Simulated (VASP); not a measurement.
# A VASP study of InBi (optB86b-vdW): structure first, properties next

How well does optB86b-vdW reproduce what experiment finds for InBi? The cell is relaxed first, and properties follow on it. The steps: first try, relaxing cell and atoms (optB86b-vdW), density, ELF and potential (optB86b-vdW), band structure (optB86b-vdW), total and projected DOS (optB86b-vdW), bands along the symmetry lines (optB86b-vdW + SOC), volume scan with optB86b-vdW, fit for optB86b-vdW and optical spectrum (optB86b-vdW). The start is a cell from a database of measured crystal structures.

Main program and level: VASP 6.6.1; optB86b-vdW; plane waves and PAW (In_d, Bi_d), in the first sound run; inputs show where later runs differ.

**What experiment says.**

For InBi, layered tetragonal (single crystal grown by modified horizontal Bridgman technique), “Extremely large magnetoresistance induced by hidden three-dimensional Dirac bands in nonmagnetic semimetal InBi” (2018, arxiv:1811.09383) gives, by single crystal X-ray diffraction: lattice constant c 4.776 Å.

Most raw output is cut from this account.

**1. The starting structure**

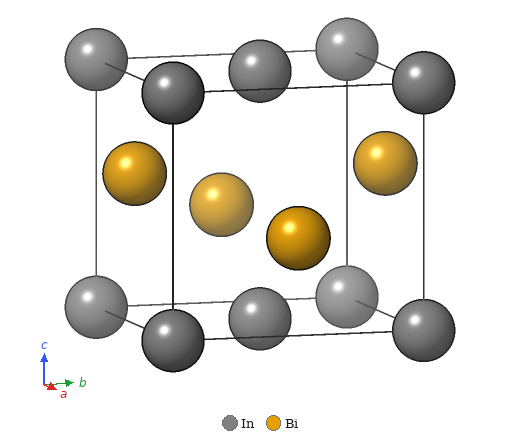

Start, viewed slightly off an axis; indium grey, bismuth orange. Some periodic images of atoms are drawn too.

Structure file:

```
In Bi
1.0
     5.00500    0.00000    0.00000
     0.00000    5.00500    0.00000
     0.00000    0.00000    4.77100
In Bi
2 2
Direct
  0.00000 0.00000 0.00000
  0.50000 0.50000 0.00000
  0.00000 0.50000 0.39300
  0.50000 0.00000 0.60700
```

**2. First try**

This run is made with a changed input; what comes of it follows.

INCAR

```
SYSTEM = InBi
PREC = Normal
ENCUT = 250
EDIFF = 1E-06
NELM = 89
ISMEAR = 1
SIGMA = 0.2
LREAL = .FALSE.
ALGO = Normal
GGA = MK
AGGAC = 0
LUSE_VDW = .TRUE.
PARAM1 = 0.1234
PARAM2 = 1
LASPH = .TRUE.
NBANDS = 34
LORBIT = 11
LWAVE = .FALSE.
LCHARG = .FALSE.
KPAR = 4
IBRION = 2
NSW = 30
ISIF = 3
EDIFFG = -0.01
```

POSCAR

```
InBi
1.0
    5.0050000000      0.0000000000      0.0000000000
    0.0000000000      5.0050000000      0.0000000000
    0.0000000000      0.0000000000      4.7710000000
In Bi
2 2
Direct
    0.0000000000      0.0000000000      0.0000000000
    0.5000000000      0.5000000000      0.0000000000
    0.0000000000      0.5000000000      0.3930000000
    0.5000000000      0.0000000000      0.6070000000
```

KPOINTS

```
Automatic mesh
0
Gamma
5 5 5
0 0 0
```

Potentials, in the order of the species: In_d and Bi_d (PBE family, release 64).

Command:

```bash
$ mpirun -np 4 vasp_std
```

It took 97 s on 4 MPI ranks of Intel Xeon Platinum 8259CL at 2.50GHz (Skylake/Cascade Lake), shared host; peak memory 0.98 GiB.

The run converged, but on settings that are not sound, so its numbers are not to be trusted.

The fault in the input: cell relaxed at a low cutoff (ENCUT = 250 and PREC = "Normal"). Relax cells at about 1.3 times the default cutoff with PREC = Accurate.

**3. Relaxing cell and atoms (optB86b-vdW)**

Properties are meant for the cell that this level of theory prefers, so cell and atoms are relaxed first (ISIF = 3) until forces and stress are small; EDIFFG sets the threshold.

Changes to INCAR since step 2:

```diff
@@ -1,6 +1,6 @@
 SYSTEM = InBi
-PREC = Normal
-ENCUT = 250
+PREC = Accurate
+ENCUT = 400
 EDIFF = 1E-06
-NELM = 89
+NELM = 100
 ISMEAR = 1
@@ -21,3 +21,3 @@
 IBRION = 2
-NSW = 30
+NSW = 60
 ISIF = 3
```

POSCAR is that of step 2.

KPOINTS is that of step 2.

Command:

```bash
$ mpirun -np 4 vasp_std
```

The job ended after 8.3 min (4 MPI ranks; peak memory 1.8 GiB; 33 min of CPU time).

The k-mesh is coarse for a metal. The PAW data sets were made with PBE, which is usual practice but a small mismatch for other functionals. The run keeps the 16 symmetry operations of its start, so it cannot find a distortion of lower symmetry.

Step by step:

```
step  energy less that of the first step (eV)  largest force (eV/Å)  pressure (GPa)  volume (Å³)
   1                                   0.0000                0.2167            0.23       119.51
   2                                  -0.0090                0.1384           -0.11       120.26
   3                                  -0.0126                0.0652           -0.46       121.00
   4                                  -0.0161                0.0558            0.08       119.51
   5                                  -0.0161                0.0583            0.10       119.51
   6                                  -0.0161                0.0573            0.07       119.55
   7                                  -0.0165                0.0386            0.02       119.60
   8                                  -0.0168                0.0105           -0.06       119.68
   9                                  -0.0170                0.0077            0.01       119.40
  10                                  -0.0172                0.0055            0.06       119.26
  11                                  -0.0172                0.0048            0.07       119.20
  12                                  -0.0173                0.0045           -0.04       119.38
```

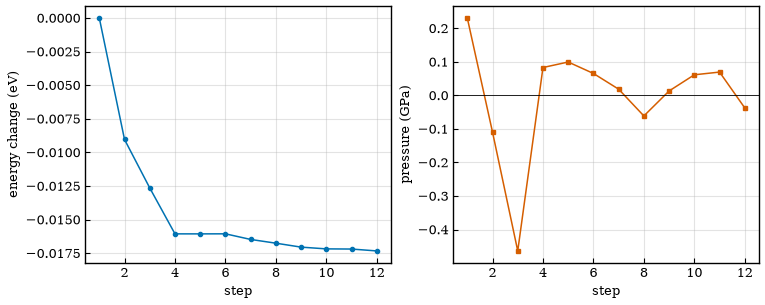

Energy and pressure along the relaxation.

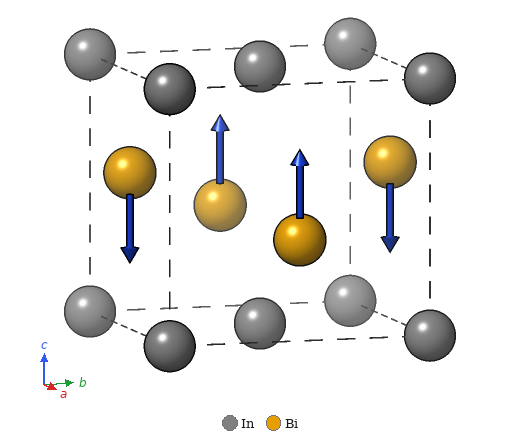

Displacements in the relaxation, exaggerated, measured against the changing cell; the longest in the cell stands for 0.05 Å. Some periodic images of atoms are drawn too.

```
conventional cell, symmetrised  before  after  change
                         a (Å)   5.005  4.964  -0.8 %
                         b (Å)   5.005  4.964  -0.8 %
                         c (Å)   4.771  4.845  +1.6 %
              volume (Å³/atom)   29.88  29.84  -0.1 %
```

The atoms that moved most (Å, as changes of fractional coordinates times the final cell):

```
atom     dx     dy      dz  length
 Bi4  0.000  0.000  -0.051   0.051
 Bi3  0.000  0.000   0.051   0.051
```

The relaxed structure:

```xyz
4
Lattice="4.9636 0.0000 0.0000 0.0000 4.9636 0.0000 0.0000 0.0000 4.8455" Properties=species:S:1:pos:R:3 pbc="T T T"
In    0.0000    0.0000    0.0000
In    2.4818    2.4818    0.0000
Bi    0.0000    2.4818    1.9556
Bi    2.4818    0.0000    2.8898
```

Numbers from this step:

```yaml
electrons: 56
bands: 34
irreducible_k_points: 18
symmetry_operations: 16
free_energy_toten: -0.3928 eV
energy_at_zero_smearing: -0.3939 eV
fermi_energy: 6.753 eV
pressure: -0.03740 GPa
metallic: yes
scf_cycles_over_all_ionic_steps: 76
```

It ends with a largest force of 0.005 eV/Å and a pressure of -0.04 GPa. The volume lies -0.1 % from that of the database's start, which holds the thermal and zero-point expansion of its experiment.

**4. Density, ELF and potential (optB86b-vdW)**

A single point on the relaxed cell gives a clean self-consistent state, with density, ELF and potential written out.

Changes to INCAR since step 3:

```diff
@@ -18,7 +18,5 @@
 LWAVE = .FALSE.
-LCHARG = .FALSE.
-KPAR = 4
-IBRION = 2
-NSW = 60
-ISIF = 3
-EDIFFG = -0.01
+LCHARG = .TRUE.
+ISIF = 2
+LELF = .TRUE.
+LVHAR = .TRUE.
```

POSCAR

```
InBi
1.0
    4.9636114921      0.0000000000      0.0000000000
    0.0000000000      4.9636114921      0.0000000000
    0.0000000000      0.0000000000      4.8454605120
In Bi
2 2
Direct
    0.0000000000      0.0000000000      0.0000000000
    0.5000000000      0.5000000000      0.0000000000
    0.0000000000      0.5000000000      0.4036044969
    0.5000000000      0.0000000000      0.5963955031
```

KPOINTS is that of step 3.

Command:

```bash
$ mpirun -np 4 vasp_std
```

Wall time 16 s (4 MPI ranks); peak memory 0.95 GiB.

This step gave:

- SCF cycles: 11
- bands: 36
- free energy (TOTEN): -0.3930 eV
- energy at zero smearing: -0.3941 eV
- pressure: -0.03579 GPa

Valence electrons inside each PAW sphere by angular momentum. Sphere charges, by row:

```
atom  s (e)  p (e)  d (e)  tot (e)
 In1  0.998  0.488  9.853    11.34
 In2  0.998  0.488  9.853    11.34
 Bi3  1.532  1.341  9.911    12.78
 Bi4  1.532  1.341  9.911    12.78
```

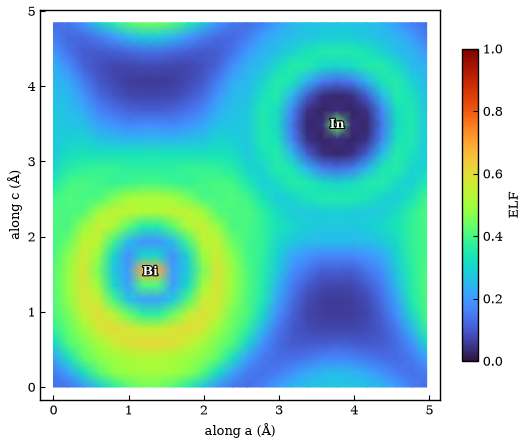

ELF in the ac plane at fractional y = 0.000, with atoms of In and Bi within 0.2 Å of it. It is the smooth field of the valence electrons, not physical close to the nuclei. The map starts off the cell's origin, so that atoms lie inside it.

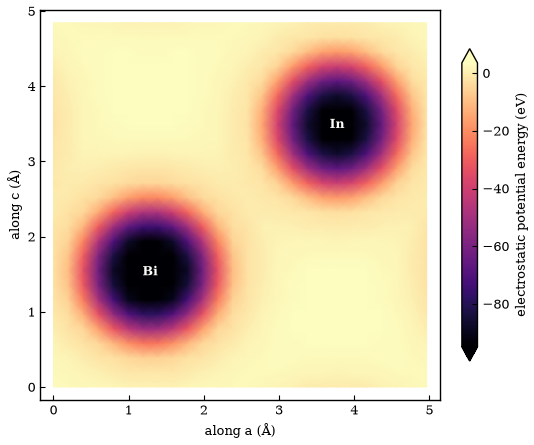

Electrostatic potential energy in the ac plane at fractional y = 0.000, with atoms of In and Bi within 0.2 Å of it. With pseudopotentials it is smooth inside the atoms' cores, unlike the true potential. The map starts off the cell's origin, so that atoms lie inside it.

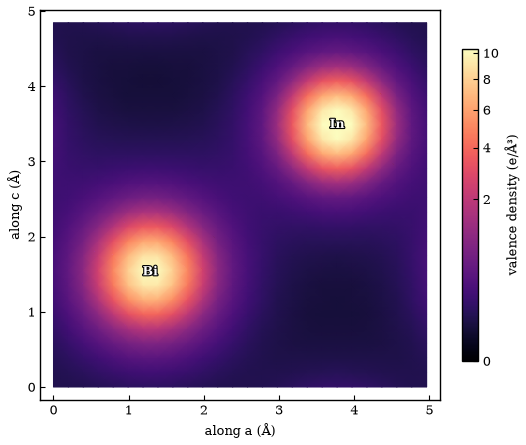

Valence density in the ac plane at fractional y = 0.000, with atoms of In and Bi within 0.2 Å of it. It is the smooth field of the valence electrons, not physical close to the nuclei. The map starts off the cell's origin, so that atoms lie inside it. The colour scale is stretched toward low values.

In this run the pressure is -0.04 GPa, small enough to go on.

**5. Band structure (optB86b-vdW)**

Levels along the symmetry lines show where the bands peak and cross; KPOINTS_OPT computes them in the converged potential.

Changes to INCAR since step 4:

```diff
@@ -15,8 +15,6 @@
 LASPH = .TRUE.
-NBANDS = 34
+NBANDS = 42
 LORBIT = 11
 LWAVE = .FALSE.
-LCHARG = .TRUE.
-ISIF = 2
-LELF = .TRUE.
-LVHAR = .TRUE.
+LCHARG = .FALSE.
+KPAR = 4
```

POSCAR is that of step 4.

KPOINTS is that of step 4.

KPOINTS_OPT

```
Line mode
16
Line-mode
Reciprocal
  0.00000000   0.00000000   0.00000000 GAMMA
  0.00000000   0.50000000   0.00000000 X

  0.00000000   0.50000000   0.00000000 X
  0.50000000   0.50000000   0.00000000 M

  0.50000000   0.50000000   0.00000000 M
  0.00000000   0.00000000   0.00000000 GAMMA

  0.00000000   0.00000000   0.00000000 GAMMA
  0.00000000   0.00000000   0.50000000 Z

  0.00000000   0.00000000   0.50000000 Z
  0.00000000   0.50000000   0.50000000 R

  0.00000000   0.50000000   0.50000000 R
  0.50000000   0.50000000   0.50000000 A

  0.50000000   0.50000000   0.50000000 A
  0.00000000   0.00000000   0.50000000 Z

  0.00000000   0.50000000   0.00000000 X
  0.00000000   0.50000000   0.50000000 R

  0.50000000   0.50000000   0.00000000 M
  0.50000000   0.50000000   0.50000000 A
```

Command:

```bash
$ mpirun -np 4 vasp_std
```

The job ended after 83 s (4 MPI ranks; peak memory 1.6 GiB; 5.5 min of CPU time).

Spin-orbit coupling is off here; with elements this heavy it splits and shifts levels by tenths of an eV or more.

This step gave:

```
bands    : 42
pressure : -0.03564 GPa
```

The electronic bands at the labelled points (eV, zero at the Fermi level; # counts the bands kept):

```
    point     #3     #4     #5     #6     #7    #8    #9   #10
        Γ  -3.11  -2.55  -2.01   0.96   1.35  1.35  3.33  3.33
        X  -1.58  -1.58  -1.45  -1.45   1.49  1.49  2.95  2.95
        M  -0.81  -0.81   0.58   0.58   0.69  0.69  0.89  0.89
        Γ  -3.11  -2.55  -2.01   0.96   1.35  1.35  3.33  3.33
        Z  -1.74  -1.74  -0.79  -0.79  -0.69  1.23  2.92  3.62
        R  -1.08  -1.08  -0.60  -0.60   0.17  0.17  2.08  2.08
        A  -3.95  -3.95  -3.44  -3.44   4.28  4.28  5.91  5.91
        Z  -1.74  -1.74  -0.79  -0.79  -0.69  1.23  2.92  3.62
jump to X  -1.58  -1.58  -1.45  -1.45   1.49  1.49  2.95  2.95
        R  -1.08  -1.08  -0.60  -0.60   0.17  0.17  2.08  2.08
jump to M  -0.81  -0.81   0.58   0.58   0.69  0.69  0.89  0.89
        A  -3.95  -3.95  -3.44  -3.44   4.28  4.28  5.91  5.91
```

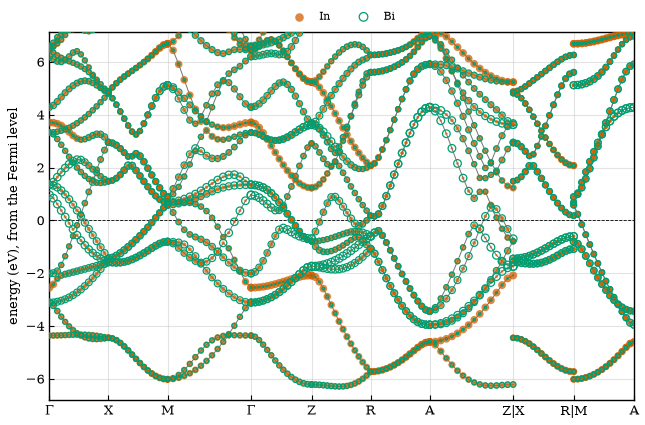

Electronic bands along the path; dots are coloured as in the legend, and their area grows with the weight.

There is no gap at this level.

**6. Total and projected DOS (optB86b-vdW)**

Here the states are counted by energy and projected on the atoms. The mesh is finer than in the run before.

Changes to INCAR since step 5:

```diff
@@ -5,3 +5,3 @@
 NELM = 100
-ISMEAR = 1
+ISMEAR = -5
 SIGMA = 0.2
@@ -20 +20,2 @@
 KPAR = 4
+NEDOS = 2001
```

POSCAR is that of step 5.

KPOINTS

```
Automatic mesh
0
Gamma
7 7 7
0 0 0
```

Command:

```bash
$ mpirun -np 4 vasp_std
```

Wall time 51 s (4 MPI ranks); peak memory 1.8 GiB.

With tetrahedra the forces and stress of a metal are not exact derivatives of the energy.

Numbers from this step:

- irreducible k-points: 40
- free energy (TOTEN): -0.2971 eV
- Fermi energy: 7.000 eV
- pressure: 0.06783 GPa
- DOS at the Fermi level: 0.7855 states/eV/cell

The density of states has structure finer than the step of the table below, so its rows give means over 1 eV, whole bins alone (the curve runs from -12.0 to 3.83 eV). Peaks (eV: height): total -10.5: 3.84, -1.2: 3.62, 2.8: 3.74, 3.3: 3.93; Bi p -1.7: 0.970, -1.2: 1.02, -0.6: 1.09, 2.8: 0.812; In p 1.7: 0.392, 2.3: 0.520, 2.8: 0.708, 3.3: 0.889; In s -5.7: 1.00, -5.2: 0.998, -1.7: 0.311, -1.2: 0.327; Bi s -11.2: 1.24, -10.5: 2.68.

States under -12.0 eV and over 3.8 eV are left out. The density of states by energy, zero at the Fermi level; means over each step; values in states/eV/cell:

```
energy (eV)   total     Bi p    In p     In s     Bi s     Bi d     In d
        -11    2.02  0.00905  0.0231   0.0368     1.33  0.00143   0.0407
        -10    1.45  0.00748  0.0135   0.0272     1.03   9.7e-4   0.0297
         -9       0        0       0        0        0        0        0
         -8       0        0       0        0        0        0        0
         -7  0.0125  0.00115  8.4e-5  0.00395  0.00152   1.8e-5   4.7e-5
         -6    1.56    0.166  0.0213    0.543   0.0891  0.00562  0.00884
         -5    1.97    0.193  0.0437    0.730    0.122   0.0112  0.00939
         -4   0.646    0.112  0.0476    0.140   0.0110  0.00412  0.00253
         -3    1.71    0.441   0.192   0.0771   0.0215   0.0102   0.0124
         -2    2.68    0.739   0.268    0.181   0.0437   0.0180   0.0288
         -1    2.63    0.765   0.273    0.180   0.0547   0.0232   0.0363
          0    1.42    0.427   0.165   0.0971   0.0254   0.0170   0.0190
          1    2.04    0.567   0.204    0.210   0.0422   0.0341   0.0280
          2    2.48    0.583   0.358    0.124   0.0371   0.0632   0.0412
          3    3.16    0.650   0.621   0.0803   0.0286   0.0869   0.0545
```

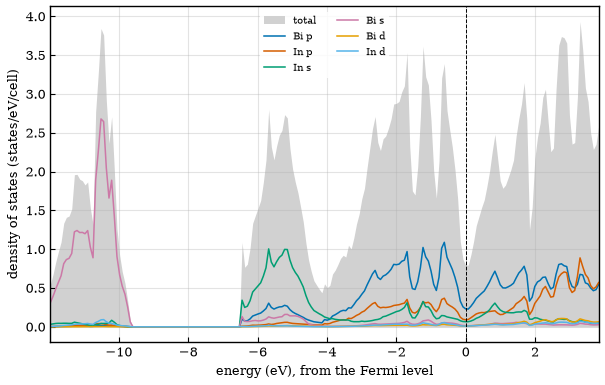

Density of states, plotted against energy.

The finer mesh and the other smearing move the Fermi level by +0.25 eV from the 5×5×5 run, one measure of the sampling error in the zero of the bands above. Of the states within 0.3 eV of the Fermi level, the largest shares in the PAW spheres are Bi p 29 %, In p 12 % and In s 7 %. The rest lies in smaller channels or between the spheres.

**7. Bands along the symmetry lines (optB86b-vdW + SOC)**

This step: optB86b-vdW, spin-orbit coupling; plane waves and PAW (In_d, Bi_d) (VASP 6.6.1).

The mesh alone shows little of the dispersion and can miss band extrema, so KPOINTS_OPT adds a path through the symmetry points after the self-consistent cycle. Spin-orbit coupling needs spinors and the noncollinear program, where each band holds one electron.

Changes to INCAR since step 6:

```diff
@@ -5,3 +5,3 @@
 NELM = 100
-ISMEAR = -5
+ISMEAR = 1
 SIGMA = 0.2
@@ -15,3 +15,7 @@
 LASPH = .TRUE.
-NBANDS = 42
+LNONCOLLINEAR = .TRUE.
+MAGMOM = 0 0 0 0 0 0 0 0 0 0 0 0
+NBANDS = 68
+GGA_COMPAT = .FALSE.
+LSORBIT = .TRUE.
 LORBIT = 11
@@ -20,2 +24 @@
 KPAR = 4
-NEDOS = 2001
```

POSCAR is that of step 6.

KPOINTS

```
Automatic mesh
0
Gamma
4 4 4
0 0 0
```

KPOINTS_OPT is that of step 5.

Command:

```bash
$ mpirun -np 4 vasp_ncl
```

The job ended after 4.8 min (4 MPI ranks; peak memory 2.7 GiB; 19 min of CPU time).

Numbers from this step:

```yaml
scf_cycles: 12
bands: 68
irreducible_k_points: 18
free_energy_toten: -2.076 eV
energy_at_zero_smearing: -2.075 eV
fermi_energy: 7.030 eV
pressure: 1.034 GPa
```

On-site spin-orbit energy by atom:

```
atom  on-site spin-orbit energy (eV)
 In1                           -0.08
 In2                           -0.08
 Bi3                           -1.74
 Bi4                           -1.74
```

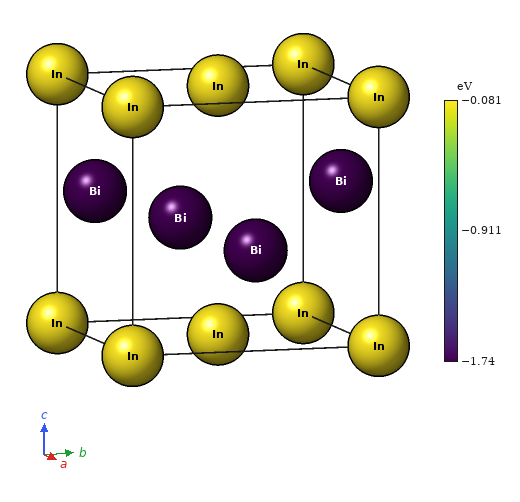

Atoms coloured by on-site spin-orbit energy. Some periodic images of atoms are drawn too.

The electronic bands at the labelled points (eV, zero at the Fermi level; # counts the bands kept):

```
    point     #9    #10    #11    #12    #13    #14   #15   #16
        Γ  -2.50  -2.50   0.43   0.43   0.64   0.64  1.70  1.70
        X  -1.35  -1.35  -1.35  -1.35   1.23   1.23  1.23  1.23
        M  -0.08  -0.08  -0.08  -0.08   0.65   0.65  0.65  0.65
        Γ  -2.50  -2.50   0.43   0.43   0.64   0.64  1.70  1.70
        Z  -1.30  -1.30  -1.02  -1.02  -0.71  -0.71  0.96  0.96
        R  -0.77  -0.77  -0.77  -0.77   0.05   0.05  0.05  0.05
        A  -3.64  -3.64  -3.64  -3.64   3.56   3.56  3.56  3.56
        Z  -1.30  -1.30  -1.02  -1.02  -0.71  -0.71  0.96  0.96
jump to X  -1.35  -1.35  -1.35  -1.35   1.23   1.23  1.23  1.23
        R  -0.77  -0.77  -0.77  -0.77   0.05   0.05  0.05  0.05
jump to M  -0.08  -0.08  -0.08  -0.08   0.65   0.65  0.65  0.65
        A  -3.64  -3.64  -3.64  -3.64   3.56   3.56  3.56  3.56
```

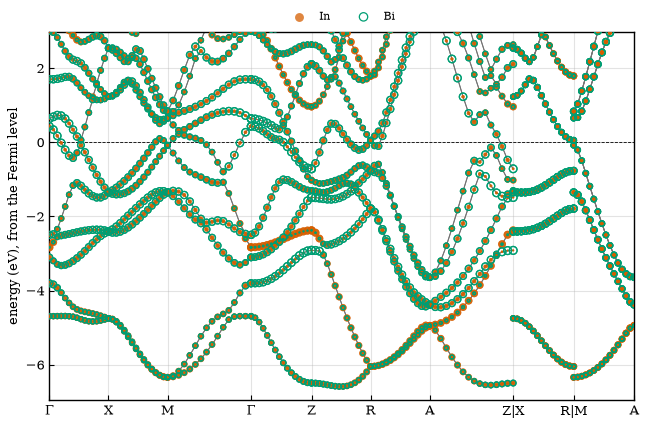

Electronic bands along the path; dots are coloured as in the legend, and their area grows with the weight.

Force by atom:

```
atom  x (eV/Å)  y (eV/Å)  z (eV/Å)    size
 In1    0.0000    0.0000    0.0000  0.0000
 In2    0.0000    0.0000    0.0000  0.0000
 Bi3    0.0000    0.0000    0.0652  0.0652
 Bi4    0.0000    0.0000   -0.0652  0.0652
```

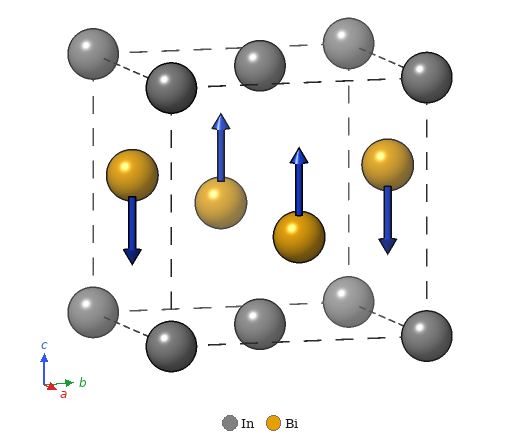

Force as arrows, the longest 0.0652 eV/Å. Some periodic images of atoms are drawn too.

At these settings, which differ from those of the relaxation, the cell is under a pressure of 1.0 GPa. Part of this is the spin-orbit coupling, so a relaxation with it would give a larger cell.

**8. Volume scan with optB86b-vdW**

This step: optB86b-vdW; plane waves and PAW (In_d, Bi_d) (VASP 6.6.1).

An equation of state needs energies on both sides of the minimum, all on one mesh and cutoff.

Changes to INCAR since step 7:

```diff
@@ -15,7 +15,3 @@
 LASPH = .TRUE.
-LNONCOLLINEAR = .TRUE.
-MAGMOM = 0 0 0 0 0 0 0 0 0 0 0 0
-NBANDS = 68
-GGA_COMPAT = .FALSE.
-LSORBIT = .TRUE.
+NBANDS = 34
 LORBIT = 11
@@ -24 +20,2 @@
 KPAR = 4
+ISIF = 2
```

POSCAR

```
InBi
1.0
    4.8622848667      0.0000000000      0.0000000000
    0.0000000000      4.8622848667      0.0000000000
    0.0000000000      0.0000000000      4.7465458079
In Bi
2 2
Direct
    0.0000000000      0.0000000000      0.0000000000
    0.5000000000      0.5000000000      0.0000000000
    0.0000000000      0.5000000000      0.4036044969
    0.5000000000      0.0000000000      0.5963955031
```

KPOINTS

```
Automatic mesh
0
Gamma
5 5 5
0 0 0
```

Command:

```bash
$ mpirun -np 4 vasp_std
```

Run time: 40 s. Hardware: 4 MPI ranks; peak memory 1.6 GiB; 2.6 min of CPU time.

The scan keeps the cell's shape and the fractional positions fixed.

Numbers from this step:

```yaml
scf_cycles: 11
bands: 34
free_energy_toten: -0.3181 eV
energy_at_zero_smearing: -0.3187 eV
fermi_energy: 7.513 eV
pressure: 3.377 GPa
```

Force by atom:

```
atom  x (eV/Å)  y (eV/Å)  z (eV/Å)   size
 In1     0.000     0.000     0.000  0.000
 In2     0.000     0.000     0.000  0.000
 Bi3     0.000     0.000     0.165  0.165
 Bi4     0.000     0.000    -0.165  0.165
```

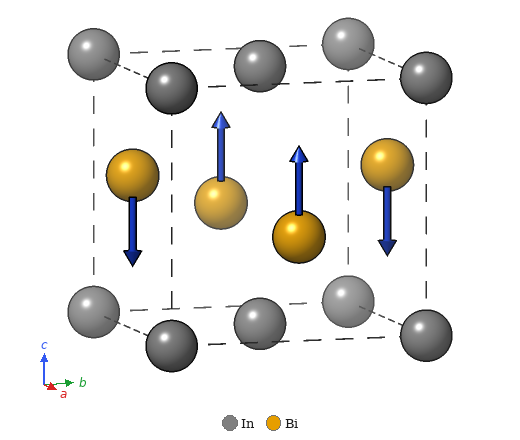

Force as arrows, the longest 0.165 eV/Å. Some periodic images of atoms are drawn too.

The pressure here is 3.38 GPa.

(Continued in part 2 of 2.)

[Lines on the potential files, build, host, timing and source positions are cut from VASP's logs without a mark.]

[Logs are printed without paths, hosts, clocks, repeated set-up lines and the standing remarks that a program may print on its own settings, such as how far it seeks lower states.]

[Hosts, paths, dates, database ids (printed as entryN), source tags and the programs' standing remarks are cut or masked in the printed files.]

[A measured line is paired with the nearest computed mode of its activity, which favours agreement.]

[In band tables of VASP the shares of atoms and orbitals are scaled to a sum of 1 inside the atoms' spheres.]
